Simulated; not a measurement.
# LiBr (Fm-3m): phonons and vibrational spectra, part 3 of 3

Wanted: phonon frequencies of LiBr (Fm-3m) and what follows from them.

DFT PBE, scalar-relativistic, plane waves, PAW.

So far, highest frequency on the path or at a solved wavevector (cm⁻¹): step 5 (response at finite wavevector) 345. The relaxed cell has a = 5.511 Å (conventional setting).

**6. The same by displaced supercells**

Finite displacements in a 2×2×2 supercell give force constants from forces alone. They are exact at the wavevectors that the supercell holds, where they check the linear-response result.

input.yaml reads:

```yaml
crystal:
  lattice:
    - [0.0, 2.7554040619, 2.7554040619]
    - [2.7554040619, 0.0, 2.7554040619]
    - [2.7554040619, 2.7554040619, 0.0]
  atoms:
    - { symbol: Li, position: [0.0, 0.0, 0.0] }
    - { symbol: Br, position: [0.5, 0.5, 0.5] }
kpoints:
  mp_grid: { grid: [8, 8, 8] }
hamiltonian:
  xc: pbe
scf:
  occupations: { method: fixed }
output:
  eigenvalues: true
phonons:
  method: fd
  supercell: [2, 2, 2]
  temperatures: { t_max: 1000, t_step: 50 }
  qpath:
    path:
      - [[0.0, 0.0, 0.0], [0.5, 0.0, 0.5], [0.625, 0.25, 0.625]]
      - [[0.375, 0.375, 0.75], [0.0, 0.0, 0.0], [0.5, 0.5, 0.5], [0.5, 0.25, 0.75], [0.5, 0.0, 0.5]]
    npoints: 10
  non_analytic_term:
    high_frequency_dielectric_tensor: [[3.4129, 0.0, 0.0], [0.0, 3.4129, 0.0], [0.0, 0.0, 3.4129]]
    born_effective_charges:
      - { species: Li, tensor: [[1.2407, 0.0, 0.0], [0.0, 1.2407, 0.0], [0.0, 0.0, 1.2407]] }
      - { species: Br, tensor: [[-1.2407, 0.0, 0.0], [0.0, -1.2407, 0.0], [0.0, 0.0, -1.2407]] }
    source: "zone-centre run at this cell"
```

The run is started by

```console
> dft run input.yaml --threads 4 --pin off --max-ram 7168MiB --backend cpu --events-out ev --progress --plain --runs-dir out
```

Numbers of over 12 decimals in the logs are rounded to 6 here.

The program printed:

```text
[...]
Crystal: 16 atoms, lattice volume = 334.716 Å³
Basis set: ecut = 420 eV, 6567 PW (Γ), exchange–correlation on 108×108×108 points (8 copies of the dense FFT grid, shifted against one another)
Bands: 56, of which v1, the nominal top of the filled ones, is band 40 counted from 1 (39 counted from 0)
Symmetry: 384 space group operations
k-points: 8 of 64
[...]
SCF iter   1: F=—  HF=-23927.675501 eV  |F-HF|=—  |Δ(HF+E_count)|=         —  Δρ=7.82e-8  dr2=1.80e-11  ethr=1.00e-12  ⟨swp⟩=3.0  Hψ=1117  notcnv=0
[...]
SCF iter   2: F=-23927.675501 eV  HF=-23927.675501 eV  |F-HF|=7.28e-12  |Δ(HF+E_count)|=  3.64e-12  Δρ=3.49e-8  dr2=2.95e-12  ethr=1.00e-12  ⟨swp⟩=3.2  Hψ=1068  notcnv=0
SCF 1 converged in 2 iterations: F = -23927.675501 eV  dr2 = 2.95e-12
[...]
Symmetry: 8 space group operations
k-points: 13 of 64 (time reversal used)
[...]
SCF iter   6: F=-23927.675498 eV  HF=-23927.675498 eV  |F-HF|=3.64e-12  |Δ(HF+E_count)|=  2.00e-10  Δρ=2.52e-8  dr2=2.15e-12  ethr=1.00e-12  ⟨swp⟩=5.2  Hψ=3193  notcnv=0
SCF 2 converged in 6 iterations: F = -23927.675498 eV  dr2 = 2.15e-12
[...]
SCF iter   6: F=-23927.675494 eV  HF=-23927.675494 eV  |F-HF|=7.28e-12  |Δ(HF+E_count)|=  4.73e-11  Δρ=1.43e-8  dr2=1.30e-12  ethr=1.00e-12  ⟨swp⟩=6.0  Hψ=3032  notcnv=0
SCF 3 converged in 6 iterations: F = -23927.675494 eV  dr2 = 1.30e-12
[...]
SCF converged after 2 iterations
Free energy (F): -23927.675501 eV
[...]
Internal energy: -23927.675501 eV  (E = F + TS)
E sigma→0 (E₀):  -23927.675501 eV
Fermi energy:    1.994796 eV
[...]
--- Band table (eV; the first three rows and the last of 8) ---
  k-point 0: bands = [... 36 lower, 1.7356, 1.9948, 1.9948, 1.9948, 6.9102, 7.6191, 7.6191, 7.6191, ... 12 higher]
  k-point 1: bands = [... 36 lower, 1.7700, 1.7700, 1.9530, 1.9530, 7.4361, 7.7672, 8.2467, 8.2467, ... 12 higher]
  k-point 2: bands = [... 36 lower, 1.8578, 1.8578, 1.8578, 1.8578, 7.9496, 7.9496, 8.7975, 8.7975, ... 12 higher]
  k-point 7: bands = [... 36 lower, 1.6491, 1.6491, 1.6491, 1.6491, 9.1745, 9.1745, 9.1745, 9.1745, ... 12 higher]
--- Phonons: 2 displaced members + reference (amplitude 0.0025 Å, Σ member SCF iterations 12) ---
  symmetry images taken by strict's conditions (phonons.symmetry_images: auto; settled by no image being taken that strict refuses)
  ASR residual: 1.804e-4 → 0.000e0 eV/Å²; symmetrization residual: 4.604e-5 eV/Å²
  largest component of a force at the reference: 5.7e-28 eV/Å
  ASR residual per site (eV/Å²): 1.80e-4 9.56e-5
  Γ frequencies (cm⁻¹): 0.00 0.00 0.00 140.97 140.97 140.97
[...]
```

Run time: 8.6 s. Hardware: 4 threads of Arm Neoverse V2, shared host; peak memory 0.82 GiB.

Numbers from this step:

| Item | Value |
| --- | --- |
| atoms in the supercell | 16 |
| sum-rule residual before enforcement | 1.80e-4 eV/Å² |

Interpolated from a 2×2×2 supercell, rough between the solved points, with the LO-TO term (at Γ the limit along the path; where Γ stands inside the path, tables give the limit on arrival). Phonon branches along the path, in cm⁻¹:

| point | branch 1 | branch 2 | branch 3 | branch 4 | branch 5 | branch 6 |
| --- | --- | --- | --- | --- | --- | --- |
| Γ | 0 | 0 | 0 | 141 | 141 | 321 |
| X | 77 | 77 | 114 | 150 | 150 | 169 |
| U | 71 | 97 | 104 | 147 | 188 | 218 |
| jump to K | 71 | 97 | 104 | 147 | 188 | 218 |
| Γ | 0 | 0 | 0 | 141 | 141 | 321 |
| L | 62 | 62 | 122 | 171 | 171 | 345 |
| W | 85 | 97 | 97 | 184 | 184 | 188 |
| X | 77 | 77 | 114 | 150 | 150 | 169 |

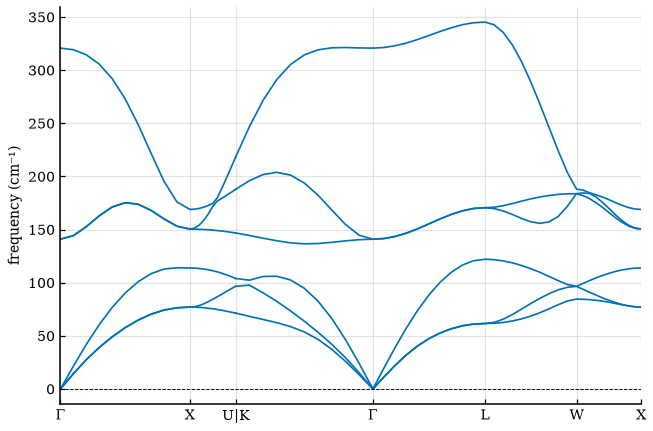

Phonon branches along the path.

The phonon density of states has structure finer than the step of the table below, so its rows give means over 20 cm⁻¹, whole bins alone (the curve runs from 2.5 to 348 cm⁻¹). Peaks (cm⁻¹: height): 67.5: 0.0655, 107.5: 0.0736, 152.5: 0.0571, 177.5: 0.0427, 322.5: 0.0132.

Tetrahedra on a 20×20×20 mesh, mean over bins of 5 cm-1. Interpolated from a 2×2×2 supercell, rough between the solved points. The phonon density of states by wavenumber; means over each step:

| wavenumber (cm⁻¹) | phonon density of states (1/cm⁻¹/cell) |
| --- | --- |
| 20 | 0.00138 |
| 40 | 0.00805 |
| 60 | 0.0437 |
| 80 | 0.0463 |
| 100 | 0.0345 |
| 120 | 0.0160 |
| 140 | 0.0170 |
| 160 | 0.0417 |
| 180 | 0.0354 |
| 200 | 0.0106 |
| 220 | 0.00414 |
| 240 | 0.00504 |
| 260 | 0.00597 |
| 280 | 0.00711 |
| 300 | 0.00889 |
| 320 | 0.0111 |

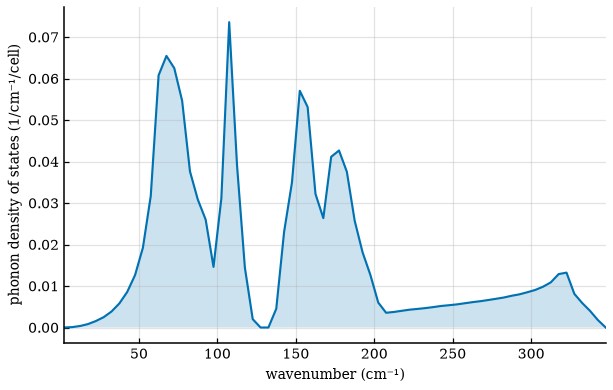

Phonon density of states against wavenumber.

At Γ the two methods differ by at most 0.0 cm⁻¹.

**7. Results**

* space group after relaxation (within 0.01 Å): Fm-3m
* volume per atom: 20.9 Å³
* gap on the k-mesh: 4.92 eV
* highest optical mode at the zone centre (no LO-TO term): 141 cm⁻¹
* top of the zone-centre spectrum with the field: 321 cm⁻¹
* lowest optical zone-centre mode: 141 cm⁻¹
* mean high-frequency dielectric constant: 3.41
* mean static dielectric constant: 17.7
* largest Born charge (third of the trace): 1.24 e
* lowest mode on the q mesh (acoustic modes at Γ apart): 46.0 cm⁻¹
* highest frequency on the path or at a solved wavevector: 345 cm⁻¹
* zero-point energy per atom: 25.9 meV
* heat capacity at 300 K: 23.8 J/(mol atoms K)
* vibrational entropy at 300 K: 38.8 J/(mol atoms K)
* Debye temperature (second moment): 291 K
* imaginary modes on the 4×4×4 q mesh: none

What this shows: The structure is a minimum as far as tested: no mode is imaginary at the 8 irreducible wavevectors of the 4×4×4 mesh, and the softest away from the acoustic zeros lies at 46 cm⁻¹. Without the field, the optical modes at Γ form one degenerate level at 141 cm⁻¹. The highest mode in this list at Γ, 141.0 cm⁻¹, is mostly motion of Li (92 % of the kinetic energy). With the macroscopic field of the longitudinal modes the top of the zone-centre spectrum lies at 321 cm⁻¹, against 141 cm⁻¹ without it. Lattice motion raises the mean dielectric constant from 3.413 to 17.68. The strongest infrared line is at 141 cm⁻¹. On the path and the mesh, the widest gap between branches runs from 122 to 140 cm⁻¹. Finite displacements and linear response differ by 0.0 cm⁻¹ in the highest zone-centre mode. These are harmonic frequencies at zero temperature: anharmonic shifts, linewidths and thermal expansion are left out.

[Logs are printed without paths, hosts, clocks, repeated set-up lines and the standing remarks that a program may print on its own settings, such as how far it seeks lower states.]

[Hosts, paths, dates, database ids (printed as entryN), source tags and the programs' standing remarks are cut or masked in the printed files.]
